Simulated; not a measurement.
## W12CO: a changed input and its effect

System: W12CO (slab, 14 atoms in the cell).
Method of the first run: DFT PBE+D3(BJ), scalar-relativistic, plane waves, PAW, PAW set soft_1, no spin polarisation.

The structure derives from an entry of the Crystallography Open Database. Text and figures count atoms from 1; the logs count them from 0 in places.

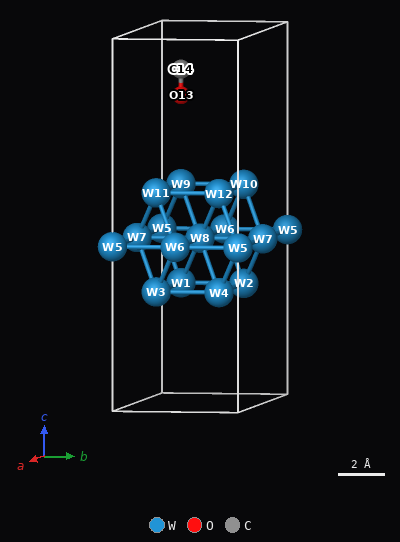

Fig. 1: The input geometry (ball-and-stick view of the cell of the calculation, with the vacuum cut short, seen slightly off an axis; atoms are numbered from 1 in the order of the input).

**The input, the first run**
```yaml
crystal:
  lattice:
    - [5.4724694858, 0.0, 0.0]
    - [-1.8241564953, 5.159493711, 0.0]
    - [0.0, 0.0, 23.4132206217]
  atoms:
    - { symbol: W, position: [0.25, 0.25, 0.170843647] }
    - { symbol: W, position: [0.25, 0.75, 0.170843647] }
    - { symbol: W, position: [0.75, 0.25, 0.170843647] }
    - { symbol: W, position: [0.75, 0.75, 0.170843647] }
    - { symbol: W, position: [0.0, 0.0, 0.2640140555] }
    - { symbol: W, position: [0.0, 0.5, 0.2640140555] }
    - { symbol: W, position: [0.5, 0.0, 0.2640140555] }
    - { symbol: W, position: [0.5, 0.5, 0.2640140555] }
    - { symbol: W, position: [0.25, 0.25, 0.357200778] }
    - { symbol: W, position: [0.25, 0.75, 0.357200778] }
    - { symbol: W, position: [0.75, 0.25, 0.357200778] }
    - { symbol: W, position: [0.75, 0.75, 0.357200778] }
    - { symbol: O, position: [0.25, 0.25, 0.5237733339] }
    - { symbol: C, position: [0.25, 0.25, 0.5728908824] }
basis:
  ecutwfc: 420
kpoints:
  mp_grid: { grid: [5, 5, 1] }
hamiltonian:
  xc: pbe
  pseudopotentials: { kind: paw, paw: { folder: soft_1 } }
  dispersion: d3bj
scf:
  occupations: { method: gaussian, width: 0.1 }
output:
  forces: true
  eigenvalues: true
efield:
  axis: 3
  dipole_correction: true
  ramp_width: 0.04
```

Command:
```bash
dft run input.yaml --threads 4 --pin off --max-ram 12288MiB --backend cpu --events-out ev --progress --plain --runs-dir out
```

Hardware: 4 threads of Intel Xeon (Granite Rapids), 32 GiB of memory available, shared host.

**Output, shortened to warnings, some set-up lines, iterations and results (the first run)**
```
Basis set: ecut = 420 eV, 12931 PW (Γ), exchange–correlation on 80×80×320 points (8 copies of the dense FFT grid, shifted against one another)
Symmetry: 4 space group operations
k-points: 9 of 25
[...]
SCF iter   1: F=—  HF=-125447.602299 eV  |F-HF|=—  |Δ(HF+E_count)|=         —  Δρ=4.40e-2  dr2=3.60e1  ethr=3.10e-3  p=-0.000 e·Å  D=-2.23e-7 V/Å  ΔV_dip=0.00 eV  …
SCF iter   2: F=—  HF=-125444.440581 eV  |F-HF|=—  |Δ(HF+E_count)|=    3.16e0  Δρ=4.76e-2  dr2=1.80e1  ethr=3.10e-3  p=0.157 e·Å  D=4.30e-2 V/Å  ΔV_dip=-1.01 eV  …
SCF iter   3: F=—  HF=-125443.807079 eV  |F-HF|=—  |Δ(HF+E_count)|=   6.34e-1  Δρ=3.99e-2  dr2=1.08e1  ethr=3.10e-3  p=-0.319 e·Å  D=-8.74e-2 V/Å  ΔV_dip=2.05 eV  …
SCF iter   4: F=—  HF=-125441.409692 eV  |F-HF|=—  |Δ(HF+E_count)|=    2.40e0  Δρ=1.11e-2  dr2=1.11e0  ethr=3.10e-3  p=-0.118 e·Å  D=-3.23e-2 V/Å  ΔV_dip=0.76 eV  …
SCF iter   5: F=—  HF=-125441.210548 eV  |F-HF|=—  |Δ(HF+E_count)|=   1.99e-1  Δρ=1.60e-3  dr2=1.69e-2  ethr=6.25e-4  p=-0.013 e·Å  D=-3.61e-3 V/Å  ΔV_dip=0.08 eV  …
SCF iter   6: F=—  HF=-125441.210452 eV  |F-HF|=—  |Δ(HF+E_count)|=   9.58e-5  Δρ=5.34e-4  dr2=2.68e-3  ethr=9.49e-6  p=-0.014 e·Å  D=-3.89e-3 V/Å  ΔV_dip=0.09 eV  …
SCF iter   7: F=—  HF=-125441.210875 eV  |F-HF|=—  |Δ(HF+E_count)|=   4.23e-4  Δρ=1.82e-4  dr2=2.51e-4  ethr=1.51e-6  p=-0.020 e·Å  D=-5.47e-3 V/Å  ΔV_dip=0.13 eV  …
SCF iter   8: F=—  HF=-125441.210911 eV  |F-HF|=—  |Δ(HF+E_count)|=   3.61e-5  Δρ=4.16e-5  dr2=1.65e-5  ethr=1.41e-7  p=-0.019 e·Å  D=-5.30e-3 V/Å  ΔV_dip=0.12 eV  …
SCF iter   9: F=—  HF=-125441.211021 eV  |F-HF|=—  |Δ(HF+E_count)|=   1.10e-4  Δρ=2.11e-5  dr2=5.87e-6  ethr=9.25e-9  p=-0.019 e·Å  D=-5.30e-3 V/Å  ΔV_dip=0.12 eV  …
SCF iter  10: F=—  HF=-125441.211022 eV  |F-HF|=—  |Δ(HF+E_count)|=   1.23e-6  Δρ=8.51e-6  dr2=4.99e-7  ethr=3.30e-9  p=-0.019 e·Å  D=-5.27e-3 V/Å  ΔV_dip=0.12 eV  …
SCF iter  11: F=-125441.211022 eV  HF=-125441.211022 eV  |F-HF|=2.24e-9  |Δ(HF+E_count)|=   4.83e-7  Δρ=1.58e-6  dr2=2.96e-8  ethr=5.62e-11  p=-0.019 e·Å  D=-5.26e-3 V/Å  …
SCF 1 converged in 11 iterations: F = -125441.211022 eV  dr2 = 2.96e-8
SCF converged after 11 iterations
Free energy (F): -125441.211022 eV
Harris-Foulkes:  -125441.211022 eV  (|F-HF|=2.24e-9)
Internal energy: -125441.142226 eV  (E = F + TS)
E sigma→0 (E₀):  -125441.176624 eV
Entropy (-TS):   -0.068796 eV (-4.914 meV/atom)
Fermi energy:    3.357434 eV
Dipole field:    D = -0.005269 V/Å  (p = -0.019250 e·Å, saw-weighted, corrected)
Work function:   Φ+ = 4.9757 eV   Φ− = 4.8523 eV
Levels:          The Fermi level and band energies are counted from a zero that moves with the ramp; work functions are not
--- Per-component energies (eV) ---
  E_band       = -4235.756204
  E_kinetic    = 5287.342349
  E_local      = -189120.926954  (includes V_loc(G=0)·N_el)
  E_nonlocal   = -220.835457
  E_hartree    = 92360.258073
  E_xc         = -3311.907737
  E_vxc        = -2899.357236  (∫ρ·V_xc dr)
  E_paw        = -103196.163230  (= ΣΔE_a)
  E_vpaw       = -2000.449403  (= ΣTr[D̂ρ^β])
  E_aug_tail   = 0.002546  (compensation charges beyond the density's cutoff)
  E_efield     = 0.000051  (sawtooth field / dipole correction)
  E_vefield    = -2.023445  (∫n·V_field dr)
  E_ewald      = 72766.491045
  E_disp       = -5.402912  (pairwise vdW)
  E_smearing   = -0.068796  (= −TS)
  E_closure    = -0.000000  (closes the sum)
  Σ components = -125441.211022   (vs F -125441.211022, Δ=0.00e0)
--- Forces (eV/Å), atoms counted from 1 ---
  atom   1  W      0.00000000     0.00000000     0.00783765
  atom   2  W     -0.00000000     0.00000000     0.00612211
  atom   3  W      0.00000000     0.00000000     0.00612211
  atom   4  W      0.00000000    -0.00000000     0.01007811
  atom   5  W     -0.00066630    -0.00094229     0.00833885
  atom   6  W      0.00077709    -0.00054949     0.00817911
  atom   7  W     -0.00077709     0.00054949     0.00817911
  atom   8  W      0.00066630     0.00094229     0.00833885
  atom   9  W      0.00000000     0.00000000     0.03216277
  atom  10  W      0.00000000     0.00000000    -0.01914698
  atom  11  W     -0.00000000     0.00000000    -0.01914698
  atom  12  W      0.00000000     0.00000000    -0.00867760
  atom  13  O      0.00000000     0.00000000     1.50436261
  atom  14  C      0.00000000    -0.00000000    -1.55277266
  max |Σ_I F_I| component: 2.29e-5 eV/Å
```

For the second run the input was changed thus:
```diff
-    - { symbol: O, position: [0.25, 0.25, 0.5237733339] }
-    - { symbol: C, position: [0.25, 0.25, 0.5728908824] }
+    - { symbol: O, position: [0.3333333333, 0.4166666667, 0.5237733339] }
+    - { symbol: C, position: [0.3333333333, 0.4166666667, 0.5728908824] }
```

Predict how the results change.

With the same functional and potentials, the second run lies 0.26 meV per atom higher. The number of SCF iterations is the same. The irreducible k-points go from 9 to 13.

**Output, shortened to warnings, some set-up lines, iterations and results (the second run)**
```
Basis set: ecut = 420 eV, 12931 PW (Γ), exchange–correlation on 80×80×320 points (8 copies of the dense FFT grid, shifted against one another)
Symmetry: 1 space group operations
k-points: 13 of 25 (time reversal used)
[...]
SCF iter   1: F=—  HF=-125447.603117 eV  |F-HF|=—  |Δ(HF+E_count)|=         —  Δρ=4.41e-2  dr2=3.60e1  ethr=3.10e-3  p=-0.000 e·Å  D=-2.23e-7 V/Å  ΔV_dip=0.00 eV  …
SCF iter   2: F=—  HF=-125444.440484 eV  |F-HF|=—  |Δ(HF+E_count)|=    3.16e0  Δρ=4.76e-2  dr2=1.80e1  ethr=3.10e-3  p=0.157 e·Å  D=4.29e-2 V/Å  ΔV_dip=-1.01 eV  …
SCF iter   3: F=—  HF=-125443.802909 eV  |F-HF|=—  |Δ(HF+E_count)|=   6.38e-1  Δρ=3.99e-2  dr2=1.08e1  ethr=3.10e-3  p=-0.321 e·Å  D=-8.79e-2 V/Å  ΔV_dip=2.06 eV  …
SCF iter   4: F=—  HF=-125441.406446 eV  |F-HF|=—  |Δ(HF+E_count)|=    2.40e0  Δρ=1.11e-2  dr2=1.11e0  ethr=3.10e-3  p=-0.119 e·Å  D=-3.27e-2 V/Å  ΔV_dip=0.77 eV  …
SCF iter   5: F=—  HF=-125441.206965 eV  |F-HF|=—  |Δ(HF+E_count)|=   1.99e-1  Δρ=1.60e-3  dr2=1.69e-2  ethr=6.26e-4  p=-0.014 e·Å  D=-3.91e-3 V/Å  ΔV_dip=0.09 eV  …
SCF iter   6: F=—  HF=-125441.206850 eV  |F-HF|=—  |Δ(HF+E_count)|=   1.15e-4  Δρ=5.33e-4  dr2=2.68e-3  ethr=9.50e-6  p=-0.015 e·Å  D=-4.08e-3 V/Å  ΔV_dip=0.10 eV  …
SCF iter   7: F=—  HF=-125441.207277 eV  |F-HF|=—  |Δ(HF+E_count)|=   4.26e-4  Δρ=1.83e-4  dr2=2.52e-4  ethr=1.51e-6  p=-0.021 e·Å  D=-5.64e-3 V/Å  ΔV_dip=0.13 eV  …
SCF iter   8: F=—  HF=-125441.207315 eV  |F-HF|=—  |Δ(HF+E_count)|=   3.79e-5  Δρ=4.16e-5  dr2=1.63e-5  ethr=1.42e-7  p=-0.020 e·Å  D=-5.47e-3 V/Å  ΔV_dip=0.13 eV  …
SCF iter   9: F=—  HF=-125441.207433 eV  |F-HF|=—  |Δ(HF+E_count)|=   1.18e-4  Δρ=2.09e-5  dr2=5.74e-6  ethr=9.16e-9  p=-0.020 e·Å  D=-5.46e-3 V/Å  ΔV_dip=0.13 eV  …
SCF iter  10: F=—  HF=-125441.207434 eV  |F-HF|=—  |Δ(HF+E_count)|=   1.35e-6  Δρ=8.55e-6  dr2=5.02e-7  ethr=3.23e-9  p=-0.020 e·Å  D=-5.44e-3 V/Å  ΔV_dip=0.13 eV  …
SCF iter  11: F=-125441.207435 eV  HF=-125441.207435 eV  |F-HF|=4.90e-9  |Δ(HF+E_count)|=   4.84e-7  Δρ=1.62e-6  dr2=2.70e-8  ethr=5.62e-11  p=-0.020 e·Å  D=-5.42e-3 V/Å  …
SCF 1 converged in 11 iterations: F = -125441.207435 eV  dr2 = 2.70e-8
SCF converged after 11 iterations
Free energy (F): -125441.207435 eV
Harris-Foulkes:  -125441.207435 eV  (|F-HF|=4.90e-9)
Internal energy: -125441.138598 eV  (E = F + TS)
E sigma→0 (E₀):  -125441.173016 eV
Entropy (-TS):   -0.068836 eV (-4.917 meV/atom)
Fermi energy:    3.356260 eV
Dipole field:    D = -0.005432 V/Å  (p = -0.019846 e·Å, saw-weighted, corrected)
Work function:   Φ+ = 4.9795 eV   Φ− = 4.8523 eV
Levels:          The Fermi level and band energies are counted from a zero that moves with the ramp; work functions are not
--- Per-component energies (eV) ---
  E_band       = -4235.885830
  E_kinetic    = 5287.362467
  E_local      = -189120.575632  (includes V_loc(G=0)·N_el)
  E_nonlocal   = -220.833969
  E_hartree    = 92360.038118
  E_xc         = -3311.912571
  E_vxc        = -2899.363484  (∫ρ·V_xc dr)
  E_paw        = -103196.163388  (= ΣΔE_a)
  E_vpaw       = -2000.450170  (= ΣTr[D̂ρ^β])
  E_aug_tail   = 0.002549  (compensation charges beyond the density's cutoff)
  E_efield     = 0.000054  (sawtooth field / dipole correction)
  E_vefield    = -2.086155  (∫n·V_field dr)
  E_ewald      = 72766.346827
  E_disp       = -5.403053  (pairwise vdW)
  E_smearing   = -0.068836  (= −TS)
  E_closure    = 0.000000  (closes the sum)
  Σ components = -125441.207435   (vs F -125441.207435, Δ=0.00e0)
--- Forces (eV/Å), atoms counted from 1 ---
  atom   1  W      0.00051767     0.00287273     0.00740246
  atom   2  W      0.00071280    -0.00195030     0.00700485
  atom   3  W      0.00012441    -0.00040405     0.00733525
  atom   4  W     -0.00134723    -0.00070439     0.00873386
  atom   5  W     -0.00022123    -0.00228895     0.01678533
  atom   6  W     -0.00006380     0.00087102     0.00408999
  atom   7  W     -0.00057711     0.00200514     0.00821623
  atom   8  W      0.00027615    -0.00100837     0.00278924
  atom   9  W      0.00215191     0.00728920     0.01574479
  atom  10  W      0.00274899    -0.00067552    -0.01400524
  atom  11  W     -0.00069226     0.00102924    -0.01676037
  atom  12  W     -0.00159925    -0.00161764    -0.00967363
  atom  13  O     -0.00264804    -0.00717260     1.51215817
  atom  14  C      0.00061755     0.00175449    -1.54983231
  max |Σ_I F_I| component: 1.14e-5 eV/Å
```

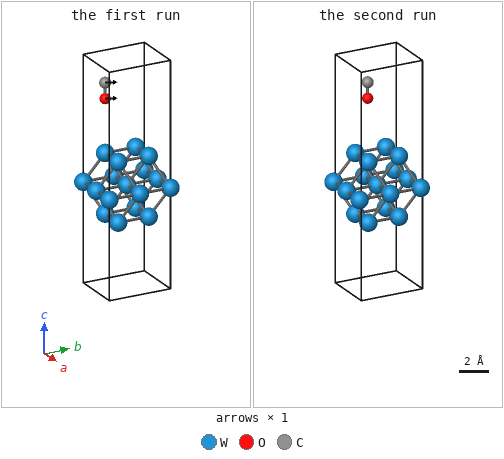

Fig. 2: The two input geometries at one scale (ball-and-stick view of the cell of the calculation, with the vacuum cut short, seen slightly off an axis). The black arrows on the first give the shifts of the atoms relative to the cell, at true length. The largest moves, 0.87 Å, are those of O and C atoms. By element the largest moves are O 0.87 Å, C 0.87 Å. W stays in place. The cell stays as it was.

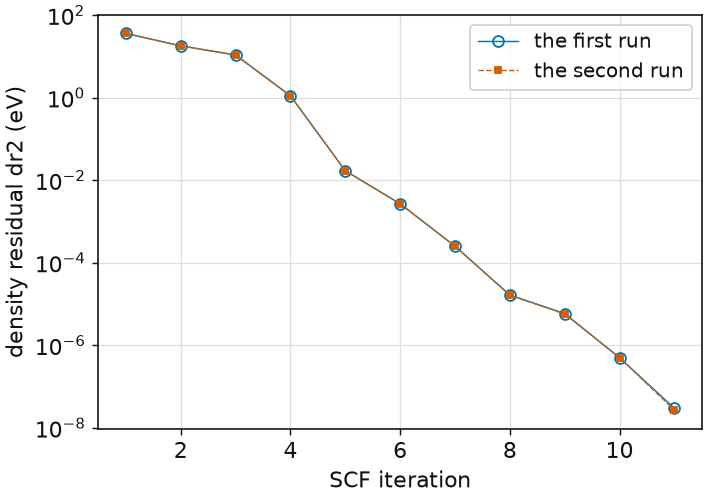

Fig. 3: Convergence of the two runs: density residual dr2 against the SCF iteration. The first run takes 11 iterations in all, and the second run takes 11.

**The two runs side by side**

```csv
quantity,the first run,the second run
outcome,converged,converged
free energy per atom (eV),−8960.0865,−8960.0862
"energy per atom, smearing taken to zero (eV)",−8960.0840,−8960.0838
gap on the mesh (eV),0.00,0.00
work function (eV),4.98,4.98
largest force (eV/Å),1.553,1.550
SCF iterations,11,11
irreducible k-points,9,13
plane waves at Γ,12931,12931
wall time (shared host),9.6 s,12 s
```

For both runs: Spin–orbit coupling is left out, which matters for W.
